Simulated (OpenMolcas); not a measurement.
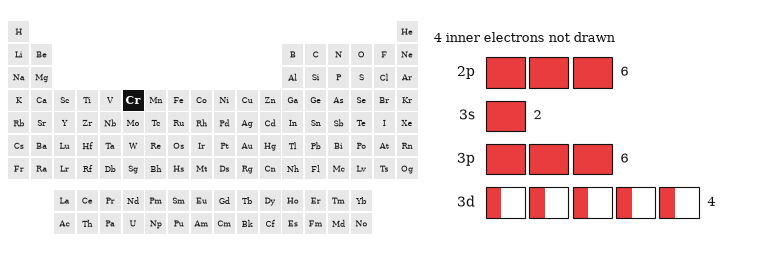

Left, the place of chromium in the periodic table; right, the outer shells of the leading configuration of the lowest level: a box for each of the 2l + 1 orbitals, shaded by the share of the shell that is filled, with the electron count at the right.

## Cr²⁺: multiconfigurational calculation (part 1 of 2)

- system: Cr²⁺, among 6 point charges of −1.5 e at 1.9 Å, trigonal prism (D3h), axial distortion 1.17, whose field is part of the energies.
- method: state-averaged CASSCF, active space 4 electrons in the shell 3d, basis ANO-RCC-VDZP, DKH2 scalar Hamiltonian, spin-orbit coupling by RASSI with atomic mean-field integrals (OpenMolcas)

**The input**
```
&GATEWAY
Coord
1

Cr 0.0 0.0 0.0
Basis=ANO-RCC-VDZP
Group=NoSym
NoMove
AngMom=0.0 0.0 0.0
AMFI
XField
6 Angstrom 0
1.601499 0.000000 1.022351 -1.500000
-0.800749 1.386939 1.022351 -1.500000
-0.800749 -1.386939 1.022351 -1.500000
1.601499 0.000000 -1.022351 -1.500000
-0.800749 1.386939 -1.022351 -1.500000
-0.800749 -1.386939 -1.022351 -1.500000
&SEWARD
&RASSCF
FileOrb=start.orb
Symmetry=1
Spin=5
nActEl=4 0 0
Inactive=9
Ras2=5
CIRoot=5 5 1
SDav=5
CIMx=300
Iter=120 100
PrWF=0.3
OrbListing=Nothing
MaxOrb=0
>>> COPY $Project.JobIph JOB001
&RASSCF
FileOrb=start.orb
Symmetry=1
Spin=3
nActEl=4 0 0
Inactive=9
Ras2=5
CIRoot=45 45 1
SDav=45
CIMx=300
Iter=120 100
PrWF=0.3
OrbListing=Nothing
MaxOrb=0
>>> COPY $Project.JobIph JOB002
&RASSCF
FileOrb=start.orb
Symmetry=1
Spin=1
nActEl=4 0 0
Inactive=9
Ras2=5
CIRoot=50 50 1
SDav=50
CIMx=300
Iter=120 100
PrWF=0.3
OrbListing=Nothing
MaxOrb=0
>>> COPY $Project.JobIph JOB003
&RASSI
NrOfJobIphs=3 5 45 50
1 2 3 4 5
1 2 3 4 5 6 7 8 9 10 11 12 13 14 15 16 17 18 19 20 21 22 23 24 25 26 27
28 29 30 31 32 33 34 35 36 37 38 39 40 41 42 43 44 45
1 2 3 4 5 6 7 8 9 10 11 12 13 14 15 16 17 18 19 20 21 22 23 24 25 26 27
28 29 30 31 32 33 34 35 36 37 38 39 40 41 42 43 44 45 46 47 48 49 50
IphNames
JOB001
JOB002
JOB003
EJob
SpinOrbit
DIPRint=1.0
SOCoupling=1000.0
Subsets=2
Property=9
'ANGMOM' 1 'ANGMOM' 2 'ANGMOM' 3 'MLTPL  1' 1 'MLTPL  1' 2 'MLTPL  1' 3
'AMFI' 1 'AMFI' 2 'AMFI' 3
SOProperty=3
'ANGMOM' 1 'ANGMOM' 2 'ANGMOM' 3
```

The file start.orb holds starting orbitals from an earlier step. A driver script formed the levels outside the program, from RASSI's spin-orbit matrix and the active-space energies, averaged over the components of each term or state.

Launched with:
```bash
OMP_NUM_THREADS=1 MOLCAS_MEM=1689 MOLCAS_PROJECT=a pymolcas a.inp > a.log  # once for each step of the input, in one work folder
```

**The program's output (extracts)**
```
--- SEWARD ---
Basis set label: CR.ANO-RCC...5S4P2D1F.

      Electronic valence basis set:
      ------------------
      Associated Effective Charge  24.000000 au
      Associated Actual Charge     24.000000 au
      Nuclear Model: Point charge

      Shell  nPrim  nBasis  Cartesian Spherical Contaminant
         s      21       5        X
         p      15       4        X
         d      10       2                 X
         f       6       1                 X
                  Relativistic Douglas-Kroll-Hess integrals:
                    - DKH order of Hamiltonian: 2
                    - DKH order of Properties : 0
                  Atomic mean-field integrals
--- RASSCF ---
Wave function specifications:
      -----------------------------

      Number of closed shell electrons          18
      Number of electrons in active shells       4
      Max number of holes in RAS1 space          0
      Max nr of electrons in RAS3 space          0
      Number of inactive orbitals                9
      Number of active orbitals                  5
      Number of secondary orbitals              20
      Spin quantum number                      2.0
      State symmetry                             1
Orbital specifications:
      -----------------------

      Symmetry species                           1
                                                 a
      Frozen orbitals                            0
      Inactive orbitals                          9
      Active orbitals                            5
      RAS1 orbitals                              0
      RAS2 orbitals                              5
      RAS3 orbitals                              0
      Secondary orbitals                        20
      Deleted orbitals                           0
      Number of basis functions                 34
      Number of CSFs                             5
      Number of root(s) required                 5
      Iter CI   SX   CI       RASSCF       Energy    max ROT     max BLB   max BLB  Level Ln srch  Step   QN
          iter iter root      energy       change     param      element    value   shift minimum  type update
 Nr of preliminary CI iterations:   1
      Total energies have been shifted. Add                -1000.00 au
        1   1    8    0   -53.82323420    0.00E+00   1.02E-01*   8  21 1 -1.71E-01*  0.41   0.00    SX    NO
        2   1    9    0   -53.88594220   -6.27E-02*  5.18E-02    9  22 1  1.24E-01*  0.57   0.00    SX    NO
        3   1    8    0   -53.89683981   -1.09E-02* -2.16E-02    8  21 1 -3.14E-02*  0.51   0.00    SX    NO
        4   1    8    0   -53.89897743   -2.14E-03*  1.58E-02    9  22 1  1.35E-02*  0.53   0.00    SX    NO
        5   1    8    0   -53.89953582   -5.58E-04* -1.41E-02    8  21 1 -6.38E-03*  0.52   1.25    QN   YES
        6   1    8    0   -53.89976598   -2.30E-04* -5.54E-03    8  21 1 -4.13E-03*  0.52   1.40    LS   YES
        7   1    7    0   -53.89978651   -2.05E-05* -1.06E-03    7  20 1 -3.29E-03*  0.52   1.02    QN   YES
        8   1    7    0   -53.89979395   -7.45E-06* -1.17E-03    8  21 1 -4.36E-04*  0.52   1.26    QN   YES
        9   1    6    0   -53.89979498   -1.03E-06* -8.94E-04   12  15 1 -1.93E-04*  0.52   1.39    QN   YES
       10   1    6    0   -53.89979524   -2.63E-07* -4.67E-04    7  20 1  1.67E-04*  0.52   1.39    QN   YES
       11   1    5    0   -53.89979531   -6.79E-08* -1.42E-04    6  16 1  5.07E-05   0.52   1.37    QN   YES
       12   1    5    0   -53.89979533   -1.32E-08* -1.69E-05   14  27 1  1.57E-05   0.52   1.20    QN   YES
       13   1    4    0   -53.89979533   -9.64E-10   6.01E-06    9  22 1 -5.45E-06   0.52   1.15    QN   YES
      Convergence after 13 iterations
       14   1    4    0   -53.89979533   -4.12E-11   6.01E-06    9  22 1 -1.20E-06   0.52   1.15    QN   YES
      Natural orbitals and occupation numbers for root  1
      sym 1:   1.000000  -0.000000   1.000000   1.000000   1.000000
      Natural orbitals and occupation numbers for root  2
      sym 1:   1.000000   1.000000   1.000000   0.000000   1.000000
      Natural orbitals and occupation numbers for root  3
      sym 1:   0.000000   1.000000   1.000000   1.000000   1.000000
::    RASSCF root number  1 Total energy:  -1053.90793652
::    RASSCF root number  2 Total energy:  -1053.90793648
::    RASSCF root number  3 Total energy:  -1053.89881819
::    RASSCF root number  4 Total energy:  -1053.89881818
::    RASSCF root number  5 Total energy:  -1053.88546726
--- RASSCF ---
Wave function specifications:
      -----------------------------

      Number of closed shell electrons          18
      Number of electrons in active shells       4
      Max number of holes in RAS1 space          0
      Max nr of electrons in RAS3 space          0
      Number of inactive orbitals                9
      Number of active orbitals                  5
      Number of secondary orbitals              20
      Spin quantum number                      1.0
      State symmetry                             1
Orbital specifications:
      -----------------------

      Symmetry species                           1
                                                 a
      Frozen orbitals                            0
      Inactive orbitals                          9
      Active orbitals                            5
      RAS1 orbitals                              0
      RAS2 orbitals                              5
      RAS3 orbitals                              0
      Secondary orbitals                        20
      Deleted orbitals                           0
      Number of basis functions                 34
      Number of CSFs                            45
      Number of root(s) required                45
      Iter CI   SX   CI       RASSCF       Energy    max ROT     max BLB   max BLB  Level Ln srch  Step   QN
          iter iter root      energy       change     param      element    value   shift minimum  type update
 Nr of preliminary CI iterations:   1
      Total energies have been shifted. Add                -1000.00 au
        1   1    7    0   -53.76787656    0.00E+00  -1.36E-02   14  27 1 -1.60E-02*  0.51   0.00    SX    NO
        2   1    8    0   -53.76925754   -1.38E-03* -3.77E-03    8  20 1 -1.97E-02*  0.49   0.00    SX    NO
        3   1    8    0   -53.76947763   -2.20E-04* -3.79E-03   14  27 1 -2.48E-03*  0.49   0.00    SX    NO
        4   1    7    0   -53.76952387   -4.62E-05* -2.19E-03    8  20 1 -3.14E-03*  0.49   0.00    SX    NO
        5   1    7    0   -53.76953662   -1.28E-05* -3.16E-03   12  15 1 -7.10E-04*  0.49   1.28    QN   YES
        6   1    7    0   -53.76954292   -6.29E-06*  1.82E-03    7  22 1  5.79E-04*  0.49   1.39    QN   YES
        7   1    6    0   -53.76954395   -1.03E-06* -6.83E-04    7  22 1  1.81E-04*  0.49   1.21    QN   YES
        8   1    6    0   -53.76954413   -1.76E-07* -4.87E-04   14  17 1 -7.00E-05   0.49   1.71    LS   YES
        9   1    5    0   -53.76954416   -3.70E-08*  1.77E-04    7  22 1 -1.04E-04*  0.49   1.00    QN   YES
       10   1    5    0   -53.76954420   -4.07E-08*  1.27E-04    7  22 1 -5.35E-05   0.49   1.69    QN   YES
       11   1    4    0   -53.76954421   -1.10E-08*  2.21E-05    8  17 1  7.93E-06   0.49   1.08    QN   YES
       12   1    4    0   -53.76954421   -3.55E-10   7.07E-06    7  19 1  1.97E-06   0.49   1.33    QN   YES
      Convergence after 12 iterations
       13   1    4    0   -53.76954421   -3.09E-11   7.07E-06    8  20 1  1.71E-07   0.49   1.33    QN   YES
      Natural orbitals and occupation numbers for root  1
      sym 1:   0.945912   0.094717   1.918741   0.094717   0.945912
      Natural orbitals and occupation numbers for root  2
      sym 1:   0.808451   0.713193   1.460869   0.310792   0.706695
      Natural orbitals and occupation numbers for root  3
      sym 1:   0.740250   0.310794   1.464189   0.713191   0.771576
::    RASSCF root number  1 Total energy:  -1053.83960504
::    RASSCF root number  2 Total energy:  -1053.82774133
::    RASSCF root number  3 Total energy:  -1053.82774133
::    RASSCF root number  4 Total energy:  -1053.82545621
::    RASSCF root number  5 Total energy:  -1053.82434868
::    RASSCF root number  6 Total energy:  -1053.82409804
::    RASSCF root number  7 Total energy:  -1053.82409804
::    RASSCF root number  8 Total energy:  -1053.81698461
::    RASSCF root number  9 Total energy:  -1053.81698459
::    RASSCF root number 10 Total energy:  -1053.81175400
::    RASSCF root number 11 Total energy:  -1053.81175399
::    RASSCF root number 12 Total energy:  -1053.80589570
::    RASSCF root number 13 Total energy:  -1053.80589570
::    RASSCF root number 14 Total energy:  -1053.80552077
::    RASSCF root number 15 Total energy:  -1053.80436214
::    RASSCF root number 16 Total energy:  -1053.80436212
::    RASSCF root number 17 Total energy:  -1053.80365852
::    RASSCF root number 18 Total energy:  -1053.80299183
::    RASSCF root number 19 Total energy:  -1053.80135387
::    RASSCF root number 20 Total energy:  -1053.80135386
::    RASSCF root number 21 Total energy:  -1053.79247135
::    RASSCF root number 22 Total energy:  -1053.79086779
::    RASSCF root number 23 Total energy:  -1053.79086779
::    RASSCF root number 24 Total energy:  -1053.78471932
::    RASSCF root number 25 Total energy:  -1053.78396987
::    RASSCF root number 26 Total energy:  -1053.78333687
::    RASSCF root number 27 Total energy:  -1053.78333686
::    RASSCF root number 28 Total energy:  -1053.78308410
::    RASSCF root number 29 Total energy:  -1053.77637433
::    RASSCF root number 30 Total energy:  -1053.77637432
--- RASSCF ---
Wave function specifications:
      -----------------------------

      Number of closed shell electrons          18
      Number of electrons in active shells       4
      Max number of holes in RAS1 space          0
      Max nr of electrons in RAS3 space          0
      Number of inactive orbitals                9
      Number of active orbitals                  5
      Number of secondary orbitals              20
      Spin quantum number                      0.0
      State symmetry                             1
Orbital specifications:
      -----------------------

      Symmetry species                           1
                                                 a
      Frozen orbitals                            0
      Inactive orbitals                          9
      Active orbitals                            5
      RAS1 orbitals                              0
      RAS2 orbitals                              5
      RAS3 orbitals                              0
      Secondary orbitals                        20
      Deleted orbitals                           0
      Number of basis functions                 34
      Number of CSFs                            50
      Number of root(s) required                50
      Iter CI   SX   CI       RASSCF       Energy    max ROT     max BLB   max BLB  Level Ln srch  Step   QN
          iter iter root      energy       change     param      element    value   shift minimum  type update
 Nr of preliminary CI iterations:   1
      Total energies have been shifted. Add                -1000.00 au
        1   1    7    0   -53.70524633    0.00E+00  -6.70E-03   11  26 1  8.46E-03*  0.48   0.00    SX    NO
        2   1    8    0   -53.70558065   -3.34E-04* -2.15E-03    8  20 1 -9.99E-03*  0.47   0.00    SX    NO
        3   1    7    0   -53.70563668   -5.60E-05* -2.28E-03   14  27 1 -1.20E-03*  0.47   0.00    SX    NO
        4   1    7    0   -53.70564950   -1.28E-05* -1.35E-03    8  20 1 -1.69E-03*  0.47   0.00    SX    NO
        5   1    7    0   -53.70565343   -3.93E-06* -2.01E-03   12  15 1 -4.44E-04*  0.47   1.24    QN   YES
        6   1    7    0   -53.70565565   -2.22E-06* -1.17E-03    7  22 1  3.89E-04*  0.47   1.58    LS   YES
        7   1    7    0   -53.70565600   -3.50E-07* -3.78E-04    7  22 1  4.64E-04*  0.47   1.00    QN   YES
        8   1    6    0   -53.70565623   -2.35E-07* -3.35E-04    7  22 1  1.21E-04*  0.47   1.89    LS   YES
        9   1    6    0   -53.70565630   -6.66E-08*  2.45E-04    7  22 1 -1.84E-04*  0.47   1.00    QN   YES
       10   1    6    0   -53.70565635   -5.10E-08*  1.85E-04    7  22 1 -8.27E-05   0.47   1.76    LS   YES
       11   1    5    0   -53.70565636   -1.16E-08*  3.09E-05   11  26 1  3.05E-05   0.47   1.00    QN   YES
       12   1    5    0   -53.70565637   -4.51E-09   1.80E-05   11  26 1  1.11E-05   0.47   1.57    QN   YES
      Convergence after 12 iterations
       13   1    5    0   -53.70565637   -6.92E-10   1.80E-05    9  21 1  4.97E-07   0.47   1.57    QN   YES
      Natural orbitals and occupation numbers for root  1
      sym 1:   0.996934   0.041872   1.922599   0.041778   0.996817
      Natural orbitals and occupation numbers for root  2
      sym 1:   0.996396   0.041778   1.922599   0.041872   0.997355
      Natural orbitals and occupation numbers for root  3
      sym 1:   0.917724   0.152593   1.859366   0.152593   0.917725
::    RASSCF root number  1 Total energy:  -1053.79977263
::    RASSCF root number  2 Total energy:  -1053.79977262
::    RASSCF root number  3 Total energy:  -1053.79061445
::    RASSCF root number  4 Total energy:  -1053.78575436
::    RASSCF root number  5 Total energy:  -1053.78470178
::    RASSCF root number  6 Total energy:  -1053.78089808
::    RASSCF root number  7 Total energy:  -1053.78089807
::    RASSCF root number  8 Total energy:  -1053.78056326
::    RASSCF root number  9 Total energy:  -1053.78056326
::    RASSCF root number 10 Total energy:  -1053.77359803
::    RASSCF root number 11 Total energy:  -1053.77359802
::    RASSCF root number 12 Total energy:  -1053.76292416
::    RASSCF root number 13 Total energy:  -1053.76292416
::    RASSCF root number 14 Total energy:  -1053.76250296
::    RASSCF root number 15 Total energy:  -1053.76250296
::    RASSCF root number 16 Total energy:  -1053.75998836
::    RASSCF root number 17 Total energy:  -1053.75727871
::    RASSCF root number 18 Total energy:  -1053.75727870
::    RASSCF root number 19 Total energy:  -1053.75567441
::    RASSCF root number 20 Total energy:  -1053.75561704
::    RASSCF root number 21 Total energy:  -1053.74817521
::    RASSCF root number 22 Total energy:  -1053.74647458
::    RASSCF root number 23 Total energy:  -1053.74117908
::    RASSCF root number 24 Total energy:  -1053.74117906
::    RASSCF root number 25 Total energy:  -1053.73560069
::    RASSCF root number 26 Total energy:  -1053.73088660
::    RASSCF root number 27 Total energy:  -1053.73088659
::    RASSCF root number 28 Total energy:  -1053.71094360
::    RASSCF root number 29 Total energy:  -1053.70725675
::    RASSCF root number 30 Total energy:  -1053.70725674
```

(Continued in part 2.) Outcome of the run: converged.

Time and hardware: the OpenMolcas run behind this took 24 s of wall time on one thread (processor not recorded).
